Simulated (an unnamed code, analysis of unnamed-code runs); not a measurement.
# BN (F-43m): the host for defect calculations

Before any defect goes in: BN (F-43m) at rest, and how it screens a charge.

Calculated with the unnamed code; plane-wave PAW DFT, r2SCAN; relaxation of the host's cell and atoms, in the first sound run; inputs show where later runs differ.

## 1. Set-up

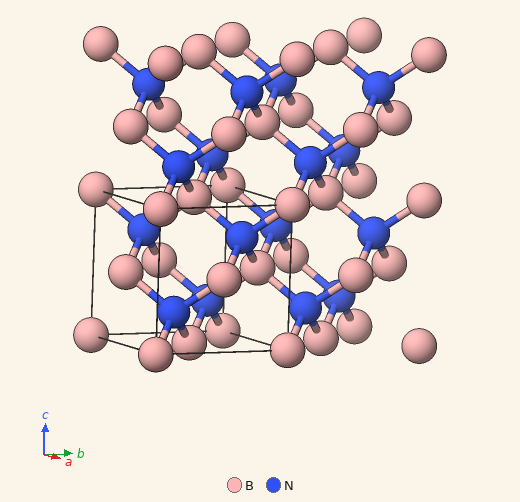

The starting structure, seen slightly off an axis (boron pink, nitrogen blue). 1×2×2 cells are drawn. This picture shows the conventional cell, with its axes. Bonds to atoms that aren't drawn are left out. Some periodic images of atoms are drawn too.

## 2. Host cell relaxation

Cell and atoms are relaxed together, until forces and stress fall under their thresholds.

cell/input.yaml reads:

```yaml
crystal:
  lattice:
    - [0.0, 1.8028977, 1.8028977]
    - [1.8028977, 0.0, 1.8028977]
    - [1.8028977, 1.8028977, 0.0]
  atoms:
    - { symbol: B, position: [0.0, 0.0, 0.0] }
    - { symbol: "N", position: [0.25, 0.25, 0.25] }
basis:
  ecutwfc: 500
  xc_grid: 2
hamiltonian:
  xc: r2scan
kpoints:
  mp_grid: { grid: [13, 13, 13] }
scf:
  occupations: { method: fixed }
  max_iter: 100
relax:
  f_tol: 0.005
  max_steps: 60
  cell: {}
output:
  forces: true
  stress: true
checkpoint:
  write: "../cell.run"
  compress: false
  write_wavefunctions: false
  write_every: 100000
```

Started as:

```console
$ dft run input.yaml --threads 12 --pin off --max-ram 56524MiB --backend cuda --events-out ev --progress --plain --runs-dir out
```

Numbers of over 12 decimals in the logs are rounded to 6 here.

The program printed:

```text
Engine: dft, aarch64-unknown-linux-gnu
[...]
Pseudopotential: B, paw, valence charge 3, recommended cutoff 500 eV (meta_gga), B.paw
Pseudopotential: N, paw, valence charge 5, recommended cutoff 500 eV (meta_gga), N.paw
Functional definition: r2SCAN
[...]
Crystal: 2 atoms, lattice volume = 11.720 Å³
Basis set: ecut = 500 eV, 307 PW (Γ), exchange–correlation on 40×40×40 points (8 copies of the dense FFT grid, shifted against one another)
Bands: 8, of which v1, the nominal top of the filled ones, is band 4 counted from 1 (3 counted from 0)
[...]
Space group: F-43m (ITA 216), of the structure as read, at distance tolerance 2.3e-5 Å
k-points: 84 of 2197 (time reversal used)
[...]
Functional: x = r2scan, c = r2scan; τ floored in thin density (d = 2e-4 eV/Å³)
[...]
SCF 4 converged in 5 iterations: F = -544.006783 eV  dr2 = 9.81e-14
relax step   4: F+E_penalty+E_count = -544.00678332 eV  Δ(F+E_penalty+E_count) = -1.694e-5 eV  max|allowed force component| = 1.284e-16 eV/Å  Δτ_max = 0.0000 Å  P = -0.001 GPa  Ω = 11.759 Å³  stress o [...]
basis re-selected at this cell: Δ(F+E_penalty+E_count) = -1.694e-5 eV, ΔP = -0.002 GPa vs the last step (what re-selecting the basis moved, of the pressure what is left beyond the Pulay correction tha [...]
SCF converged after 5 iterations
Free energy (F): -544.006783 eV
[...]
Fermi energy:    11.079256 eV
--- Per-component energies (eV) ---
[...]
--- Forces (eV/Å), atoms counted from 1 ---
[...]
--- Stress (GPa, compression-positive) ---
       -0.001120       0.000000      -0.000000
        0.000000      -0.001120       0.000000
       -0.000000       0.000000      -0.001120
  P = ⅓ Tr σ = -0.0011 GPa (-0.011 kbar)
--- Band table (eV; the first three rows and the last of 84) ---
[...]
--- Relaxed structure (3 steps of the walk, 3 accepted, 1 SCFs on fresh bases) ---
[...]
```

Elapsed: 2.7 s, on 1 × NVIDIA GB200 with 12 threads of Arm Neoverse V2, shared host; peak memory 1.1 GiB; 4.1 s of CPU time.

Step by step:

```
step  energy less that of the first step (eV)  largest force component (eV/Å)  pressure (GPa)  volume (Å³)
   1                                   0.0000                          0.0000            1.29        11.72
   2                                  -0.0001                          0.0000            0.54        11.74
   3                                  -0.0001                          0.0000            0.00        11.76
  4*                                  -0.0002                          0.0000            0.00        11.76
```

Relaxation steps marked * repeat the geometry before them on a plane-wave basis chosen anew for their cell, so energy and pressure can jump there.

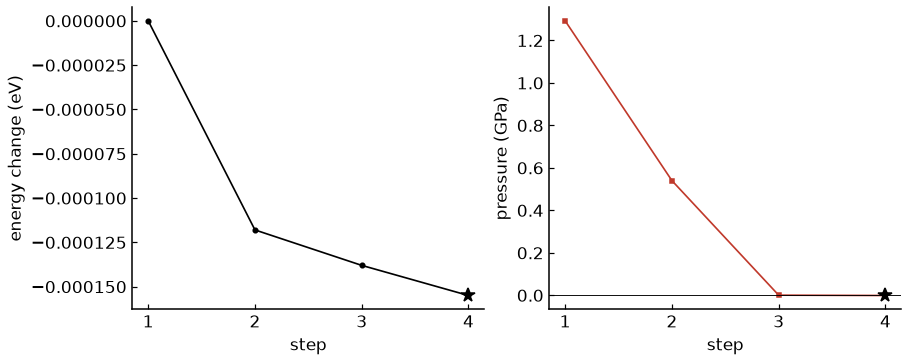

Energy and pressure along the relaxation. Stars mark steps on a basis chosen anew.

```
conventional cell, symmetrised  before  after  change
                         a (Å)   3.606  3.610  +0.1 %
                         b (Å)   3.606  3.610  +0.1 %
                         c (Å)   3.606  3.610  +0.1 %
              volume (Å³/atom)    5.86   5.88  +0.3 %
```

Final coordinates:

```
B N
1.0
     0.00000    1.80487    1.80487
     1.80487    0.00000    1.80487
     1.80487    1.80487    0.00000
B N
1 1
Cartesian
  0.0000 0.0000 0.0000
  0.9024 0.9024 0.9024
```

Numbers from this step:

- pressure: -0.001120 GPa

The cell grew by 0.3 % in volume.

## 3. Dielectric tensors of the host

The response to a uniform electric field gives the electronic dielectric tensor.

This step: plane-wave PAW DFPT, PBEsol; dielectric tensors, Born charges and zone-centre modes of the host (unnamed code).

eps/input.yaml reads:

```yaml
crystal:
  lattice:
    - [0.0, 1.8048714951, 1.8048714951]
    - [1.8048714951, 0.0, 1.8048714951]
    - [1.8048714951, 1.8048714951, 0.0]
  atoms:
    - { symbol: B, position: [0.0, 0.0, 0.0] }
    - { symbol: "N", position: [0.25, 0.25, 0.25] }
basis:
  ecutwfc: 420
hamiltonian:
  xc: pbesol
kpoints:
  mp_grid: { grid: [11, 11, 11] }
scf:
  occupations: { method: fixed }
  max_iter: 100
phonons:
  method: dfpt
  dielectric: true
  rigid_motions: translations
```

The program printed:

```text
[...]
Crystal: 2 atoms, lattice volume = 11.759 Å³
Basis set: ecut = 420 eV, 259 PW (Γ), exchange–correlation on 36×36×36 points (8 copies of the dense FFT grid, shifted against one another)
Bands: 8, of which v1, the nominal top of the filled ones, is band 4 counted from 1 (3 counted from 0)
[...]
k-points: 216 of 1331 (irreducible under 4 space group operations, time reversal used)
[...]
SCF iter   1: F=—  HF=-533.838583 eV  |F-HF|=—  |Δ(HF+E_count)|=         —  Δρ=9.04e-3  dr2=7.35e-3  ethr=1.77e-3  ⟨swp⟩=4.0  Hψ=10132  notcnv=0  defer=360
[...]
SCF iter   2: F=—  HF=-533.836416 eV  |F-HF|=—  |Δ(HF+E_count)|=   2.17e-3  Δρ=2.57e-3  dr2=6.00e-4  ethr=9.19e-5  ⟨swp⟩=2.3  Hψ=4070  notcnv=0  defer=417
[...]
SCF iter   5: F=—  HF=-533.836233 eV  |F-HF|=—  |Δ(HF+E_count)|=   2.73e-6  Δρ=9.37e-6  dr2=4.10e-9  ethr=1.72e-8  ⟨swp⟩=2.0  Hψ=2586  notcnv=0
SCF iter   6: F=-533.836233 eV  HF=-533.836233 eV  |F-HF|=2.15e-11  |Δ(HF+E_count)|=   2.61e-9  Δρ=7.50e-7  dr2=1.52e-11  ethr=1.25e-12  ⟨swp⟩=5.1  Hψ=10329  notcnv=0
SCF 1 converged in 6 iterations: F = -533.836233 eV  dr2 = 1.52e-11
[...]
SCF converged after 6 iterations
Free energy (F): -533.836233 eV
[...]
Fermi energy:    11.204412 eV
[...]
--- Band table (eV; the first three rows and the last of 216) ---
[...]
--- Phonons (Γ-DFPT): 2 representative perturbations + reference, on 216 of 1331 k-points (Σ response iterations 10) ---
  k mesh reduced under 4 symmetry operations, with k and −k counted as one. Each operation leaves every solved perturbation unchanged. A smaller set is not considered because the run solves the response to a homogeneous field
  ASR residual: 1.856e-4 → 0.000e0 eV/Å²; symmetrization residual: 3.716e-9 eV/Å²
  ASR residual per site (eV/Å²): 9.21e-5 1.86e-4
  Γ frequencies (cm⁻¹): 0.00 0.00 0.00 1042.19 1042.19 1042.19
  ε∞ (high-frequency dielectric tensor):
        4.634624     0.000000    -0.000000
       -0.000000     4.634624    -0.000000
        0.000000     0.000000     4.634624
  ε⁰ (static dielectric tensor: ions relaxed, cell fixed):
        6.923452     0.000000    -0.000000
       -0.000000     6.923452     0.000000
        0.000000     0.000000     6.923452
  ε⁰ − ε∞ (ionic part):
        2.288827     0.000000    -0.000000
        0.000000     2.288827     0.000000
       -0.000000     0.000000     2.288827
  softest optical mode at Γ: 1042.19 cm⁻¹; the repairs (sum rule, projections) moved no ω² at Γ by more than (1.90 cm⁻¹)²
  Born effective charges Z* (e; rows j = field, columns β = displacement):
    site 0:
         1.90388   -0.00000    0.00000
         0.00000    1.90388    0.00000
        -0.00000    0.00000    1.90388
    site 1:
        -1.90388    0.00000   -0.00000
        -0.00000   -1.90388   -0.00000
         0.00000   -0.00000   -1.90388
  Z* charge neutrality: 1.510e-6 e pre-enforcement
  k-mesh period / interband length: 28.1 Å / 1.30 Å = 21.66 at k = (0.0000, 0.4545, 0.4545), direct gap 9.294 eV — 14 or more, which is no proof of convergence
  optical modes at Γ without the LO–TO term, one row a degenerate level:
      ω (cm⁻¹)  modes    IR ((D/Å)²/amu)
       1042.19      3            41.1189
  optical modes at Γ + LO–TO along q̂ = [1.0000, 0.0000, 0.0000]:
      ω (cm⁻¹)  modes    IR ((D/Å)²/amu)
       1042.19      2            27.4126
       1273.80      1            13.7063
  optical modes at Γ + LO–TO along q̂ = [0.0000, 1.0000, 0.0000]:
      ω (cm⁻¹)  modes    IR ((D/Å)²/amu)
       1042.19      2            27.4126
       1273.80      1            13.7063
  optical modes at Γ + LO–TO along q̂ = [0.0000, 0.0000, 1.0000]:
      ω (cm⁻¹)  modes    IR ((D/Å)²/amu)
       1042.19      2            27.4126
       1273.80      1            13.7063
[...]
```

Elapsed: 3.4 s, on 1 × NVIDIA GB200 with 12 threads; peak memory 1.4 GiB; 13 s of CPU time.

The column dr2 measures how far the density is from self-consistency, as an energy; F and HF (Harris–Foulkes) agree once it is small.

Electronic dielectric tensor:

```
4.63 0.00 0.00
0.00 4.63 0.00
0.00 0.00 4.63
```

Static dielectric tensor:

```
6.92 0.00 0.00
0.00 6.92 0.00
0.00 0.00 6.92
```

The electronic dielectric tensor is isotropic, 4.63. The static dielectric tensor is isotropic, 6.92.

## 4. Primitive cell on a dense mesh

A dense mesh gives the host's converged energy, against which the supercell's sampling is tested.

This step: plane-wave PAW DFT, r2SCAN; single point of the host's primitive cell on a dense mesh (unnamed code).

dense/input.yaml reads:

```yaml
crystal:
  lattice:
    - [0.0, 1.8048714951, 1.8048714951]
    - [1.8048714951, 0.0, 1.8048714951]
    - [1.8048714951, 1.8048714951, 0.0]
  atoms:
    - { symbol: B, position: [0.0, 0.0, 0.0] }
    - { symbol: "N", position: [0.25, 0.25, 0.25] }
basis:
  ecutwfc: 500
  xc_grid: 2
hamiltonian:
  xc: r2scan
kpoints:
  mp_grid: { grid: [13, 13, 13] }
scf:
  occupations: { method: fermi_dirac, width: 0.01 }
  max_iter: 80
```

The program printed:

```text
[...]
Crystal: 2 atoms, lattice volume = 11.759 Å³
Basis set: ecut = 500 eV, 307 PW (Γ), exchange–correlation on 40×40×40 points (8 copies of the dense FFT grid, shifted against one another)
Bands: 8, of which v1, the nominal top of the filled ones, is band 4 counted from 1 (3 counted from 0)
[...]
k-points: 84 of 2197 (time reversal used)
[...]
SCF iter   2: F=—  HF=-544.006529 eV  |F-HF|=—  |Δ(HF+E_count)|=   9.21e-2  Δρ=6.54e-3  dr2=1.85e-3  dr2_τ=2.28e-4  ethr=1.53e-4  ⟨swp⟩=2.0  Hψ=2017  notcnv=0
[...]
SCF iter   5: F=—  HF=-544.006783 eV  |F-HF|=—  |Δ(HF+E_count)|=   1.29e-5  Δρ=6.17e-5  dr2=3.65e-7  dr2_τ=1.66e-8  ethr=1.96e-8  ⟨swp⟩=2.6  Hψ=1008  notcnv=0
SCF iter   6: F=-544.006783 eV  HF=-544.006783 eV  |F-HF|=2.48e-9  |Δ(HF+E_count)|=   5.01e-9  Δρ=1.03e-5  dr2=8.97e-9  dr2_τ=2.39e-10  ethr=1.25e-9  ⟨swp⟩=2.0  Hψ=1344  notcnv=0
SCF 1 converged in 6 iterations: F = -544.006783 eV  dr2 = 8.97e-9
[...]
SCF converged after 6 iterations
Free energy (F): -544.006783 eV
[...]
Fermi energy:    13.616165 eV
[...]
```

The job ended after 1.3 s (1 × NVIDIA GB200 with 12 threads; peak memory 1.1 GiB; 1.8 s of CPU time).

(Part 1 of 2 ends here.)

[Logs are printed without paths, hosts, clocks, repeated set-up lines and the standing remarks that a program may print on its own settings, such as how far it seeks lower states.]

[Hosts, paths, dates, database ids (printed as entryN), source tags and the programs' standing remarks are cut or masked in the printed files.]

[Runs of the host that timed out are not shown.]

[For some hosts the program warned that the k-mesh of the response run may be too coarse for force constants and the static dielectric constant; such warnings are not always shown.]
